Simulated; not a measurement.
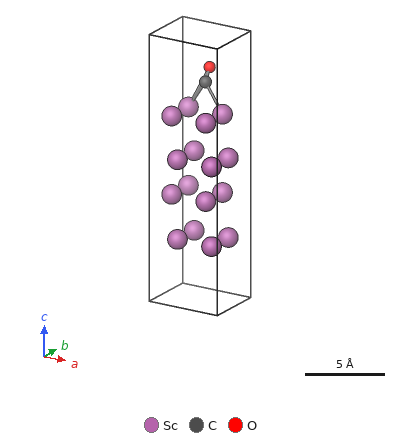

Fig. 1: The structure as given in the input (ball-and-stick view of the cell of the calculation, with the vacuum cut short, seen slightly off an axis).

## Sc16CO: single-point calculation

The run: single-point calculation of Sc16CO (slab, 18 atoms in the cell). Method and program: DFT PBE, scalar-relativistic, plane waves, PAW, no spin polarisation.

The structure derives from an entry of the Crystallography Open Database. Figures and captions count atoms from 1; the log counts them from 0 in places.

Input:
```yaml
crystal:
  lattice:
    - [6.6389479791, 0.0, 0.0]
    - [-3.3194739895, 5.7494976043, 0.0]
    - [0.0, 0.0, 25.6851185056]
  atoms:
    - { symbol: Sc, position: [0.3333333333, 0.1666666667, 0.1557321995] }
    - { symbol: Sc, position: [0.3333333333, 0.6666666667, 0.1557321995] }
    - { symbol: Sc, position: [0.8333333333, 0.1666666667, 0.1557321995] }
    - { symbol: Sc, position: [0.8333333333, 0.6666666667, 0.1557321995] }
    - { symbol: Sc, position: [0.1666666667, 0.3333333333, 0.2562305076] }
    - { symbol: Sc, position: [0.1666666667, 0.8333333333, 0.2562305076] }
    - { symbol: Sc, position: [0.6666666667, 0.3333333333, 0.2562305076] }
    - { symbol: Sc, position: [0.6666666667, 0.8333333333, 0.2562305076] }
    - { symbol: Sc, position: [0.3333333333, 0.1666666667, 0.357697452] }
    - { symbol: Sc, position: [0.3333333333, 0.6666666667, 0.357697452] }
    - { symbol: Sc, position: [0.8333333333, 0.1666666667, 0.357697452] }
    - { symbol: Sc, position: [0.8333333333, 0.6666666667, 0.357697452] }
    - { symbol: Sc, position: [0.1666666667, 0.3333333333, 0.4549373017] }
    - { symbol: Sc, position: [0.1666666667, 0.8333333333, 0.4549373017] }
    - { symbol: Sc, position: [0.6666666667, 0.3333333333, 0.4549373017] }
    - { symbol: Sc, position: [0.6666666667, 0.8333333333, 0.4549373017] }
    - { symbol: C, position: [0.4166666667, 0.8333333333, 0.5277421049] }
    - { symbol: O, position: [0.4166666667, 0.956883611, 0.5596767003] }
basis:
  ecutwfc: 420
kpoints:
  mp_grid: { grid: [6, 6, 1] }
hamiltonian:
  xc: pbe
scf:
  occupations: { method: gaussian, width: 0.1 }
output:
  forces: true
  eigenvalues: true
efield:
  axis: 3
  dipole_correction: true
  ramp_width: 0.04
```

Run on 4 threads of Intel Xeon (Granite Rapids), 64 GiB of memory available, shared host.

Launch command:
```bash
dft run input.yaml --threads 4 --pin off --max-ram 12288MiB --backend cpu --events-out ev --progress --plain --runs-dir out
```

Output:
```
Engine: dft, x86_64-unknown-linux-gnu
Pseudopotentials: kind: paw
Pseudopotential: Sc, paw, valence charge 11, recommended cutoff 420 eV (normal), Sc.paw
Pseudopotential: C, paw, valence charge 4, recommended cutoff 420 eV (normal), C.paw
Pseudopotential: O, paw, valence charge 6, recommended cutoff 420 eV (normal), O.paw
Functional definition: PBE
  parameter kappa = 0.804
  parameter beta = 0.06672455060314922
  exchange = pbe_x(kappa = kappa, mu = beta*pi^2/3)
  correlation = pbe_c(beta = beta)
Crystal: 18 atoms, lattice volume = 980.417 Å³
Basis set: ecut = 420 eV, 19129 PW (Γ), exchange–correlation on 90×90×360 points (8 copies of the dense FFT grid, shifted against one another)
Bands: 112, of which v1, the nominal top of the filled ones, is band 93 counted from 1 (92 counted from 0)
Symmetry: 1 space group operations
Space group: P1 (ITA 1), of the structure as read, at distance tolerance 9.9e-5 Å
k-points: 20 of 36 (time reversal used)
Non-local potential: Sc, projectors of the file, l = 0: 3, l = 1: 2, l = 2: 3, l = 3: 1
Non-local potential: C, projectors of the file, l = 0: 2, l = 1: 2, l = 2: 1
Non-local potential: O, projectors of the file, l = 0: 2, l = 1: 2, l = 2: 1
PAW form: soft (Blöchl's): semilocal exchange-correlation on the pseudo side does not see the compensation charge
PAW one-centre angular grid: Sc, 590 points (default); XC on 64 Gauss nodes
PAW one-centre angular grid: C, 110 points (default); XC on 64 Gauss nodes
PAW one-centre angular grid: O, 110 points (default); XC on 64 Gauss nodes
Initial density: superposition of atomic densities (neutral atoms: chi_scale 0, normalization atom), corrected by the library's trained network
Initial wavefunctions: pseudopotential atomic-orbital guess
Functional: x = pbe(κ = 0.804, μ = 0.2195149727645171), c = pbe(β = 0.06672455060314922)
SCF iter   1: F=—  HF=-34984.611238 eV  |F-HF|=—  |Δ(HF+E_count)|=         —  Δρ=5.55e-3  dr2=4.93e0  ethr=1.77e-3  p=-0.089 e·Å  D=-1.64e-2 V/Å  ΔV_dip=0.42 eV  dr2_dipole=1.91e0  V_vac-E_F(+/−)=3.99/3.57 eV  ⟨swp⟩=9.8  Hψ=10828  notcnv=0
efield: sawtooth ramp at fractional position 0.8377 (placed from the atoms, in the widest stretch of the axis that holds none; the zero of the levels goes with the place), width 0.0400; the density the first Hamiltonian is built on has a dipole p = -0.089 e·Å; the dipole correction subtracts the counter field D = -1.64e-2 V/Å, which shifts the + side's vacuum level by +0.42 eV against the − side's; the planar-averaged density in the ramp window peaks in size at 6.9e-5 e/Å³
preconditioner: auto → LDOS  [metal: Δε(μ)=0.004 eV  Ē_g=2.761 eV  σ=0.100 eV  W_gap=0.03  n_scr=148 (ndim 8)  ℏωp=8.9 eV  f_vac=0.508  D(μ)=37.39/eV (n_scr^D=290)  β→1.0]
SCF iter   2: F=—  HF=-34984.516216 eV  |F-HF|=—  |Δ(HF+E_count)|=   9.50e-2  Δρ=2.19e-3  dr2=2.74e-1  ethr=1.77e-3  p=-0.128 e·Å  D=-2.37e-2 V/Å  ΔV_dip=0.61 eV  dr2_dipole=1.37e-1  V_vac-E_F(+/−)=4.06/3.45 eV  ⟨swp⟩=2.0  Hψ=2679  notcnv=0  defer=42
SCF iter   3: F=—  HF=-34984.517163 eV  |F-HF|=—  |Δ(HF+E_count)|=   9.47e-4  Δρ=6.17e-4  dr2=3.80e-2  ethr=1.47e-4  p=-0.117 e·Å  D=-2.17e-2 V/Å  ΔV_dip=0.56 eV  dr2_dipole=1.56e-2  V_vac-E_F(+/−)=4.06/3.51 eV  ⟨swp⟩=1.8  Hψ=2199  notcnv=0  defer=93
SCF iter   4: F=—  HF=-34984.517762 eV  |F-HF|=—  |Δ(HF+E_count)|=   5.99e-4  Δρ=2.83e-4  dr2=2.38e-3  ethr=2.05e-5  p=-0.121 e·Å  D=-2.23e-2 V/Å  ΔV_dip=0.57 eV  dr2_dipole=3.31e-5  V_vac-E_F(+/−)=4.07/3.50 eV  ⟨swp⟩=1.8  Hψ=2211  notcnv=0  defer=93
SCF iter   5: F=—  HF=-34984.517868 eV  |F-HF|=—  |Δ(HF+E_count)|=   1.06e-4  Δρ=9.63e-5  dr2=1.10e-3  ethr=1.28e-6  p=-0.121 e·Å  D=-2.23e-2 V/Å  ΔV_dip=0.57 eV  dr2_dipole=5.02e-4  V_vac-E_F(+/−)=4.07/3.50 eV  ⟨swp⟩=2.8  Hψ=2796  notcnv=0  defer=93
SCF iter   6: F=—  HF=-34984.517903 eV  |F-HF|=—  |Δ(HF+E_count)|=   3.53e-5  Δρ=5.62e-5  dr2=9.30e-5  ethr=5.91e-7  p=-0.121 e·Å  D=-2.23e-2 V/Å  ΔV_dip=0.57 eV  dr2_dipole=9.95e-6  V_vac-E_F(+/−)=4.07/3.50 eV  ⟨swp⟩=1.0  Hψ=2143  notcnv=0  defer=93
SCF iter   7: F=—  HF=-34984.517485 eV  |F-HF|=—  |Δ(HF+E_count)|=   4.18e-4  Δρ=2.06e-5  dr2=1.92e-5  ethr=5.00e-8  p=-0.121 e·Å  D=-2.23e-2 V/Å  ΔV_dip=0.57 eV  dr2_dipole=6.57e-6  V_vac-E_F(+/−)=4.07/3.50 eV  ⟨swp⟩=2.2  Hψ=2808  notcnv=0  defer=47
SCF iter   8: F=—  HF=-34984.517488 eV  |F-HF|=—  |Δ(HF+E_count)|=   2.63e-6  Δρ=1.14e-5  dr2=3.91e-6  ethr=1.03e-8  p=-0.121 e·Å  D=-2.24e-2 V/Å  ΔV_dip=0.57 eV  dr2_dipole=6.78e-7  V_vac-E_F(+/−)=4.07/3.50 eV  ⟨swp⟩=2.0  Hψ=2554  notcnv=0  defer=47
SCF iter   9: F=—  HF=-34984.517488 eV  |F-HF|=—  |Δ(HF+E_count)|=   5.87e-7  Δρ=2.89e-6  dr2=2.72e-7  ethr=2.10e-9  p=-0.121 e·Å  D=-2.24e-2 V/Å  ΔV_dip=0.57 eV  dr2_dipole=1.77e-10  V_vac-E_F(+/−)=4.07/3.50 eV  ⟨swp⟩=2.0  Hψ=2727  notcnv=0  defer=47
SCF iter  10: F=-34984.517488 eV  HF=-34984.517488 eV  |F-HF|=8.96e-9  |Δ(HF+E_count)|=   1.00e-7  Δρ=1.03e-6  dr2=3.40e-8  ethr=5.38e-11  p=-0.121 e·Å  D=-2.24e-2 V/Å  ΔV_dip=0.57 eV  dr2_dipole=3.14e-13  V_vac-E_F(+/−)=4.07/3.50 eV  ⟨swp⟩=23.6  Hψ=9318  notcnv=0
SCF 1 converged in 10 iterations: F = -34984.517488 eV  dr2 = 3.40e-8
  greatest PAW one-centre occupation: 0.998 electrons in one spin orbital (limit 2), on the Sc atom at site 9 (counted from 0), in its partial waves of l = 0
```

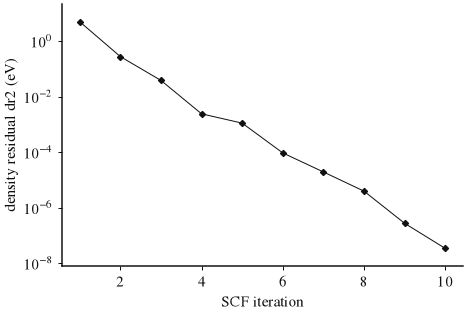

Fig. 2: Convergence of the self-consistent field: density residual dr2 against the SCF iteration. The residual falls at every step.

```
SCF converged after 10 iterations
Free energy (F): -34984.517488 eV
Harris-Foulkes:  -34984.517488 eV  (|F-HF|=8.96e-9)
Internal energy: -34984.293641 eV  (E = F + TS)
E sigma→0 (E₀):  -34984.405565 eV
Entropy (-TS):   -0.223847 eV (-12.436 meV/atom)
Fermi energy:    1.791337 eV
Dipole field:    D = -0.022386 V/Å  (p = -0.121291 e·Å, saw-weighted, corrected)
Work function:   Φ+ = 4.0735 eV   Φ− = 3.4985 eV
Levels:          The Fermi level and band energies are counted from a zero that moves with the ramp; work functions are not
--- Per-component energies (eV) ---
  E_band       = -4120.879804
  E_kinetic    = 4414.781110
  E_local      = -131421.202328  (includes V_loc(G=0)·N_el)
  E_nonlocal   = 1413.697018
  E_hartree    = 62788.357754
  E_xc         = -1776.653776
  E_vxc        = -2200.379557  (∫ρ·V_xc dr)
  E_paw        = -15545.725849  (= ΣΔE_a)
  E_vpaw       = -1900.381032  (= ΣTr[D̂ρ^β])
  E_aug_tail   = 0.002620  (compensation charges beyond the density's cutoff)
  E_efield     = 0.001358  (sawtooth field / dipole correction)
  E_vefield    = -4.126702  (∫n·V_field dr)
  E_ewald      = 45142.448452
  E_smearing   = -0.223847  (= −TS)
  E_closure    = 0.000000  (closes the sum)
  Σ components = -34984.517488   (vs F -34984.517488, Δ=0.00e0)
--- Forces (eV/Å), atoms counted from 1 ---
  atom   1  Sc     0.00202722     0.00296380     0.16622052
  atom   2  Sc    -0.00283178    -0.00526653     0.14451673
  atom   3  Sc    -0.00069132     0.00219120     0.14527337
  atom   4  Sc     0.00150371     0.00065420     0.14439766
  atom   5  Sc     0.00526517     0.01224163    -0.13064778
  atom   6  Sc     0.00502101    -0.01874320    -0.12936829
  atom   7  Sc     0.00236352     0.00396609    -0.12338093
  atom   8  Sc     0.01757740    -0.00503252    -0.17827966
  atom   9  Sc    -0.07927086     0.00173422     0.07835039
  atom  10  Sc    -0.01704327    -0.07711632    -0.12393485
  atom  11  Sc     0.00550863     0.07514337     0.01113399
  atom  12  Sc     0.03929093    -0.00893683    -0.04859449
  atom  13  Sc    -0.03549842     0.28515409     0.08735100
  atom  14  Sc     0.38958188    -0.05905176     0.00260422
  atom  15  Sc     0.06467394    -0.18892519     0.08490615
  atom  16  Sc    -0.78032443    -0.25591522     0.35605697
  atom  17  C      1.32860274    -0.51794328    -2.44886963
  atom  18  O     -0.94573034     0.75289806     1.96223769
  max |Σ_I F_I| component: 2.70e-5 eV/Å
--- Band table (eV; the first three rows and the last of 20) ---
  k-point 0: bands = ["-48.0525", "-48.0213", "-48.0204", "-48.0190", "-47.9972", "-47.9787", "-47.7746", "-47.6861", "-47.5593", "-47.5284", "-47.5235", "-47.5219", "-47.4718", "-47.4478", "-47.4418", "-47.4386", "-26.7731", "-26.7724", "-26.7710", "-26.7577", "-26.7269", "-26.7121", "-26.7118", "-26.7101", "-26.7072", "-26.6951", "-26.6584", "-26.6256", "-26.5747", "-26.5739", "-26.5726", "-26.5273", "-26.5134", "-26.5126", "-26.5006", "-26.4182", "-26.3887", "-26.3499", "-26.3073", "-26.2959", "-26.2929", "-26.2925", "-26.2566", "-26.2524", "-26.2406", "-26.2378", "-26.2175", "-26.1255", "-26.1225", "-26.1217", "-26.1008", "-26.0984", "-26.0968", "-26.0606", "-26.0581", "-26.0497", "-26.0349", "-26.0345", "-26.0324", "-26.0086", "-26.0056", "-26.0044", "-25.9537", "-25.9500", "-22.6060", "-8.0644", "-5.6940", "-5.5353", "-4.4383", "-2.9624", "-2.1683", "-1.0798", "-0.1265", "0.2508", "0.2602", "0.2642", "0.3957", "0.4068", "0.4268", "0.5443", "0.5586", "0.6178", "0.6753", "0.6766", "0.7502", "1.2632", "1.2921", "1.2971", "1.5383", "1.5779", "1.5929", "1.6363", "1.6549", "1.6699", "1.8509", "1.8761", "2.0342", "2.2430", "2.2699", "2.2736", "2.3014", "2.4421", "2.8217", "2.9408", "2.9936", "3.0147", "3.0320", "3.0352", "3.0722", "3.1345", "3.1353", "3.1769"]
  k-point 1: bands = ["-48.0503", "-48.0229", "-48.0204", "-48.0196", "-47.9969", "-47.9787", "-47.7748", "-47.6862", "-47.5571", "-47.5295", "-47.5238", "-47.5228", "-47.4700", "-47.4487", "-47.4419", "-47.4394", "-26.7632", "-26.7624", "-26.7553", "-26.7543", "-26.7258", "-26.7140", "-26.7117", "-26.7101", "-26.7038", "-26.6926", "-26.6464", "-26.6165", "-26.5840", "-26.5835", "-26.5698", "-26.5310", "-26.5277", "-26.5173", "-26.4998", "-26.4239", "-26.3895", "-26.3592", "-26.3171", "-26.2868", "-26.2847", "-26.2800", "-26.2516", "-26.2495", "-26.2347", "-26.2320", "-26.2171", "-26.1241", "-26.1222", "-26.1200", "-26.1095", "-26.1088", "-26.0942", "-26.0593", "-26.0565", "-26.0542", "-26.0457", "-26.0391", "-26.0267", "-26.0166", "-26.0140", "-26.0015", "-25.9692", "-25.9535", "-22.6060", "-8.0645", "-5.6930", "-5.5362", "-4.4257", "-2.8193", "-2.0369", "-0.9593", "-0.1850", "-0.0100", "0.1820", "0.2013", "0.2111", "0.4094", "0.4226", "0.5814", "0.6349", "0.6814", "0.8596", "0.8795", "0.9625", "1.3211", "1.3375", "1.3489", "1.5653", "1.5916", "1.6367", "1.6664", "1.6766", "1.7100", "1.8628", "1.8847", "2.0298", "2.1942", "2.2222", "2.2311", "2.2712", "2.3388", "2.7276", "2.8562", "2.8780", "2.8997", "2.9297", "2.9406", "2.9964", "3.0181", "3.0647", "3.0810"]
  k-point 2: bands = ["-48.0445", "-48.0285", "-48.0204", "-48.0199", "-47.9964", "-47.9787", "-47.7751", "-47.6864", "-47.5510", "-47.5343", "-47.5248", "-47.5232", "-47.4652", "-47.4520", "-47.4422", "-47.4406", "-26.7454", "-26.7401", "-26.7392", "-26.7239", "-26.7231", "-26.7109", "-26.7095", "-26.7072", "-26.6996", "-26.6847", "-26.6180", "-26.6085", "-26.6079", "-26.5939", "-26.5794", "-26.5588", "-26.5311", "-26.5284", "-26.4981", "-26.4402", "-26.3891", "-26.3823", "-26.3378", "-26.2662", "-26.2649", "-26.2493", "-26.2449", "-26.2400", "-26.2204", "-26.2147", "-26.2121", "-26.1440", "-26.1405", "-26.1103", "-26.1096", "-26.1063", "-26.1021", "-26.0828", "-26.0527", "-26.0512", "-26.0502", "-26.0406", "-26.0357", "-26.0337", "-26.0275", "-26.0095", "-25.9924", "-25.9627", "-22.6060", "-8.0649", "-5.6911", "-5.5380", "-4.4012", "-2.4023", "-1.6580", "-0.9649", "-0.6255", "-0.3664", "0.1377", "0.1470", "0.3022", "0.4337", "0.4656", "0.5076", "0.8709", "0.9042", "1.0671", "1.1983", "1.2333", "1.4397", "1.4521", "1.4980", "1.5666", "1.6498", "1.6814", "1.7428", "1.7544", "1.8242", "1.8593", "1.8993", "1.9846", "2.0587", "2.0755", "2.1173", "2.1343", "2.1862", "2.5346", "2.6517", "2.6741", "2.6892", "2.7074", "2.7472", "2.7944", "2.8549", "2.9202", "2.9503"]
  k-point 19: bands = ["-48.0370", "-48.0359", "-48.0208", "-48.0196", "-47.9908", "-47.9846", "-47.7742", "-47.6871", "-47.5445", "-47.5404", "-47.5254", "-47.5230", "-47.4605", "-47.4561", "-47.4423", "-47.4410", "-26.7342", "-26.7332", "-26.7254", "-26.7224", "-26.7157", "-26.7098", "-26.7087", "-26.7061", "-26.6456", "-26.6444", "-26.6327", "-26.6256", "-26.6243", "-26.6198", "-26.5877", "-26.5827", "-26.5447", "-26.5415", "-26.5284", "-26.4042", "-26.3901", "-26.3517", "-26.3250", "-26.2968", "-26.2535", "-26.2507", "-26.2378", "-26.2313", "-26.2104", "-26.2101", "-26.1667", "-26.1653", "-26.1617", "-26.1608", "-26.1043", "-26.1019", "-26.0691", "-26.0678", "-26.0651", "-26.0599", "-26.0552", "-26.0507", "-26.0446", "-26.0378", "-26.0342", "-26.0271", "-25.9818", "-25.9785", "-22.6059", "-8.0639", "-5.6931", "-5.5345", "-4.3790", "-1.7766", "-1.7406", "-1.1351", "-1.0227", "-0.1656", "-0.0205", "0.1142", "0.1368", "0.4943", "0.5272", "0.7548", "0.8575", "1.0328", "1.0642", "1.4429", "1.4689", "1.5188", "1.5498", "1.5885", "1.6510", "1.6882", "1.7006", "1.7049", "1.7947", "1.8054", "1.8630", "1.8742", "1.8794", "1.9078", "2.0191", "2.0457", "2.2557", "2.3006", "2.3111", "2.3571", "2.3858", "2.5728", "2.6220", "2.6612", "2.6794", "2.6899", "2.8633", "2.8971"]
```

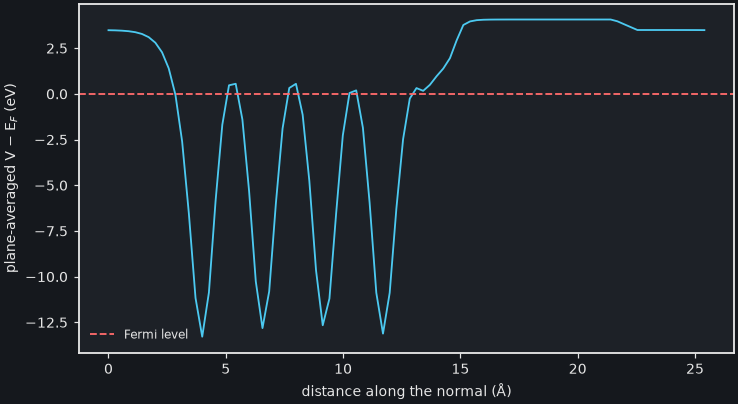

Fig. 3: Plane average of the electrostatic potential energy of an electron across the cell, from the Fermi level. The vacuum level lies 4.07 eV above the Fermi level on the upper side and 3.50 eV on the lower.

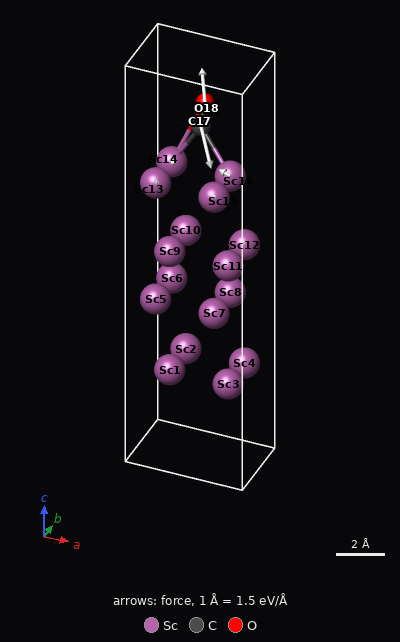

Fig. 4: Forces on the atoms as white arrows (ball-and-stick view of the cell of the calculation, with the vacuum cut short, seen slightly off an axis; atoms are numbered from 1 in the order of the input); the smallest are left out. The largest act on C17 (2.83 eV/Å); O18 (2.30 eV/Å); Sc16 (0.90 eV/Å). The geometry is not a stationary point of this energy.

Results in brief:

```csv
quantity,value
outcome,converged
electrons treated,186
free energy,−34984.5175 eV
"work function, top face",4.07 eV
"work function, bottom face",3.50 eV
Fermi energy,1.791 eV
gap on the k-point mesh,none (metallic)
work function (upper face),4.07 eV
largest force (length of the vector),2.834 eV/Å
wall time,26 s (CPU time 100 s)
peak memory,3.1 GiB
```
